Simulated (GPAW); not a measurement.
# Core-hole calculation of the S K edge in NbPS (Immm), part 3 of 3

What does one-electron theory with a core hole give for the S K edge of NbPS (Immm)?

GPAW 26.7.0; X-ray absorption from dipole matrix elements to empty bands, plane-wave PAW LDA.

So far. Step 4 (Spectrum with XCH, S atom 3): Main maxima below 24 eV (height): 1.9 eV (2.14), 10.7 eV (1.20), 17.6 eV (1.02) and 22.2 eV (1.04). A K edge sees empty p states; the first features are S p mixed into the empty d states of the Nb neighbours, and the broad ones above probably into the cations' higher empty bands. Step 4 (Spectrum with XCH, S atom 3): The total-energy difference is 2473.80 eV.

## (6) Spectrum with XCH, S atom 3

A smaller cell brings the holes closer; here they are 3.4 Å apart.

Changed against the first core-hole run: supercell atoms from 12 to 6; the field's mesh follows (3×3×3 to 5×5×5).

File xas.py:

```python
import numpy as np
from ase import Atoms
from ase.parallel import parprint, paropen
from gpaw import GPAW, PW, FermiDirac, Mixer, MixerDif, setup_paths
from gpaw.test import gen
setup_paths.insert(0, '.')
gen('S', name='fch1s', xcname='LDA', corehole=(1, 0, 1), write_xml=True)
from gpaw.mpi import world
world.barrier()

atoms = Atoms('Nb2S2P2',
    cell=[[-3.438, 0, 0],
     [0, 4.725, 0],
     [1.719, -2.3625, -5.94]],
    scaled_positions=[[0.8768, 0.3768, 0.7536],
     [0.1232, 0.6232, 0.2464],
     [0.788, 0.788, 0.576],
     [0.212, 0.212, 0.424],
     [0.5, 0.765, 0],
     [0.5, 0.235, 0]],
    pbc=True)
atoms.calc = calc = GPAW(legacy_gpaw=True, mode=PW(430, force_complex_dtype=True), xc='LDA', setups={2: 'fch1s'},
    kpts={'size': (5, 5, 5), 'gamma': True}, occupations=FermiDirac(0.1),
    charge=-1, mixer=Mixer(0.1, 5, 50), maxiter=150,
    convergence={'density': 0.0001, 'eigenstates': 1e-6}, txt='scf.txt')
energy = atoms.get_potential_energy() + calc.get_reference_energy()
ef = calc.get_fermi_level()
out = dict(energy=energy, fermi=ef, forces=atoms.get_forces().tolist())
parprint(f'all-electron energy {energy:.4f} eV, Fermi level {ef:.4f} eV')
ev = np.array([[calc.get_eigenvalues(k, s) for k in range(len(calc.get_ibz_k_points()))] for s in range(calc.get_number_of_spins())])
out['homo'], out['lumo'], out['counts'] = ev[ev < ef].max(), ev[ev > ef].min(), sorted(set((ev < ef).sum((0, 2)).tolist()))
out['filled'] = (ev[:, 0] < ef).sum(1).tolist()

from ase.units import Ha
from gpaw.xas import dipole_matrix_elements
nb = int(calc.get_number_of_electrons() / 2) + 71
top, nb = nb, nb + 8 + nb // 12
nscf = calc.fixed_density(kpts={'size': (6, 6, 6), 'gamma': True}, nbands=nb,
    convergence={'bands': top, 'eigenstates': 5e-3}, maxiter=60, txt='nscf.txt')
cell = atoms.cell.array
ops = [cell.T @ U.T @ np.linalg.inv(cell.T) for U in nscf.wfs.kd.symmetry.op_scc]
E = np.arange(-6, 34, 0.1)
fwhm = np.interp(E, [4, 25], [0.9, 3.5])
Y, X, zero, highest = 0, 0, 1e9, 1e9
for spin in range(nscf.get_number_of_spins()):
    wfs = nscf.wfs
    mine = wfs.bd.get_slice()  # this rank's bands
    A = dipole_matrix_elements(wfs.setups[2])
    eps = np.zeros((wfs.kd.nibzkpts, nb))
    d = np.zeros((3, A.shape[1], wfs.kd.nibzkpts, nb), complex)
    for kpt in wfs.kpt_u:
        if kpt.s == spin and 2 in kpt.P_ani:
            eps[kpt.k, mine] = kpt.eps_n * Ha
            d[:, :, kpt.k, mine] = (kpt.weight * wfs.nspins / 2) ** 0.5 * np.inner(A, kpt.P_ani[2])
    world.sum(eps)
    world.sum(d)
    T = np.einsum('amkn,bmkn->abkn', d, d.conj()).real
    T = sum(np.einsum('ai,ijkn,bj->abkn', R, T, R) for R in ops) / len(ops)
    empty = eps > ef
    zero, highest = min(zero, eps[empty].min()), min(highest, eps[:, top - 1].min())
    lines = [(eps, T, empty)] if spin == 0 else lines + [(eps, T, empty)]
for eps, T, empty in lines:
    f = np.einsum('aakn->akn', T).reshape(3, -1)
    x = eps.ravel() - zero
    w = np.interp(x, E, fwhm) / 2.35482
    g = np.exp(-0.5 * ((E[:, None] - x) / w) ** 2) / (w * (2 * np.pi) ** 0.5)
    Y = Y + (f * empty.ravel()) @ g.T
    X = X + (f * ~empty.ravel()) @ g.T
out.update(E=E.round(2).tolist(), xas=Y.tolist(), xes=X.tolist(), zero=zero, valid=highest - zero, nk=len(eps), nb=nb)
for i in range(0, len(E), 10):
    parprint(f'{E[i]:7.2f}', *(f'{v:10.3e}' for v in Y[:, i]))
import json
with paropen('out.json', 'w') as f:
    json.dump(out, f)
```

Started as:

```bash
$ OMP_NUM_THREADS=1 mpirun -n 4 gpaw python xas.py
```

Numbers of over 12 decimals in the logs are rounded to 6 here.

What it wrote:

```text
Input parameters:
  charge: -1
  convergence: {density: 0.0001,
                eigenstates: 1e-06}
  kpts: {gamma: True,
         size: (5, 5, 5)}
  maxiter: 150
  mixer: {backend: pulay,
          beta: 0.1,
          method: separate,
          nmaxold: 5,
          weight: 50}
  mode: {ecut: 430.0,
         force_complex_dtype: True,
         name: pw}
  occupations: {fixmagmom: False,
[...]
warnings.warn('Using symmetrized grid: ({},{},{}).\n'.format(*N_c))
<dir> UserWarning: Initial realspace grid (18,24,32) inconsistent with symmetries.
  warnings.warn(
<dir> UserWarning: Using symmetrized grid: (32,32,32).

  warnings.warn('Using symmetrized grid: ({},{},{}).\n'.format(*N_c))
all-electron energy -245361.6694 eV, Fermi level 10.4315 eV
[...]
32.00  1.980e-06  2.746e-06  2.447e-06
  33.00  2.060e-06  2.872e-06  2.314e-06
[key lines of the parts left out:]
Converged after 16 iterations.
Dipole moment: (-0.012444, -0.064258, -0.027295) |e|*Ang
Free energy:    -61.325482
Fermi level: 10.43146
```

The job ended after 35 s (4 MPI ranks of AMD EPYC 9R14 (Zen 4), shared host; peak memory 0.34 GiB).

These settings depart from the first run's and aren't meant as converged.

Against the first run the r.m.s. difference is 5 %. The highest intensity below 16 eV goes from 1.9 eV (2.14) to 2.0 eV (2.07).

```tsv
E (eV)	first run	this run
-2.0	0.00	0.00
-0.5	0.07	0.06
1.0	1.07	1.21
2.5	1.98	1.99
4.0	0.75	0.73
5.5	0.50	0.56
7.0	0.74	0.77
8.5	1.03	1.07
10.0	1.15	1.17
11.5	1.12	1.11
13.0	0.96	0.93
14.5	0.82	0.80
16.0	0.89	0.90
17.5	1.02	0.98
19.0	0.95	0.92
20.5	0.96	0.99
22.0	1.04	1.08
23.5	1.01	1.01
25.0	0.94	0.93
26.5	0.88	0.88
28.0	0.85	0.85
29.5	0.86	0.87
31.0	0.89	0.91
```

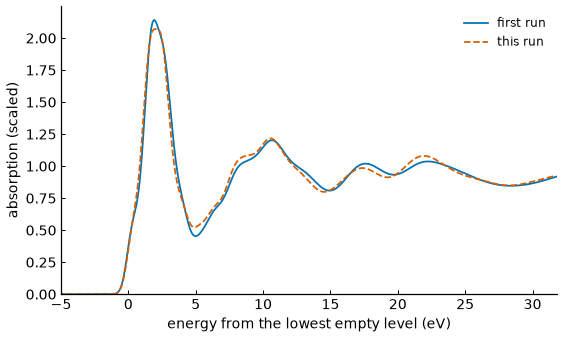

This run beside the first core-hole run.

## (7) Results

```yaml
absorber_and_edge: S K, atom 3 of the ground-state input (counted from 1)
surroundings: 2 Nb at 2.59 Å and 2 Nb at 2.61 Å (distorted tetrahedral, site symmetry mm2)
highest_intensity_below_16_ev: 1.9 eV above the zero, height 2.14
photon_energy_of_the_zero_with_the_added_terms: 2457.0 eV (raw 2473.8 eV; LDA puts this hole about 9 eV below PBE, itself good to a few eV)
```

In words: The S K edge of atom 3, with 2 Nb at 2.59 Å and 2 Nb at 2.61 Å (distorted tetrahedral, site symmetry mm2), has its highest intensity of the first 16 eV at 1.9 eV above the zero, near 2459 eV in photon energy (LDA puts this hole about 9 eV below PBE, itself good to a few eV), 2.1 times the mean level of the first 20 eV (Gaussian full width 0.9 eV up to 4 eV, rising linearly to 3.5 eV at 25 eV). A cell with holes 3.4 Å apart changes the curve by 5 % r.m.s. (4 % after the best shift). At the S K edge of atom 3 polarisation matters most near 2.6 eV, where the curves differ by 1.8 on this scale. 1 further run of this session is left out of this account as redundant. The unit cell's mesh shows no gap over 0.35 eV. That is right for a metallic compound; for a small-gap or correlated insulator it would be the fault of the functional or of the assumed magnetic order, and the hole would be screened too well. The holes are only 5.8 Å apart, so the shape is probably not converged with cell size; no larger cell was run here. The mesh is coarse (0.31 Å⁻¹ between points), so small maxima may be mesh ripples. The structure is a published determination, not relaxed.

[Banner, clock and machine lines of the logs are left out without a mark of their own.]

[Logs are printed without paths, hosts, clocks, repeated set-up lines and the standing remarks that a program may print on its own settings, such as how far it seeks lower states.]

[Hosts, paths, dates, database ids (printed as entryN), source tags and the programs' standing remarks are cut or masked in the printed files.]

[Lists of maxima count a maximum above −3 eV only where it reaches 4 % of the highest in the window and stands out from its surroundings by 2 % of it (1.5 % where it reaches 55 %); shoulders and weaker maxima are passed over, and of the rest the first, up to two pre-edge ones and the few strongest are named.]
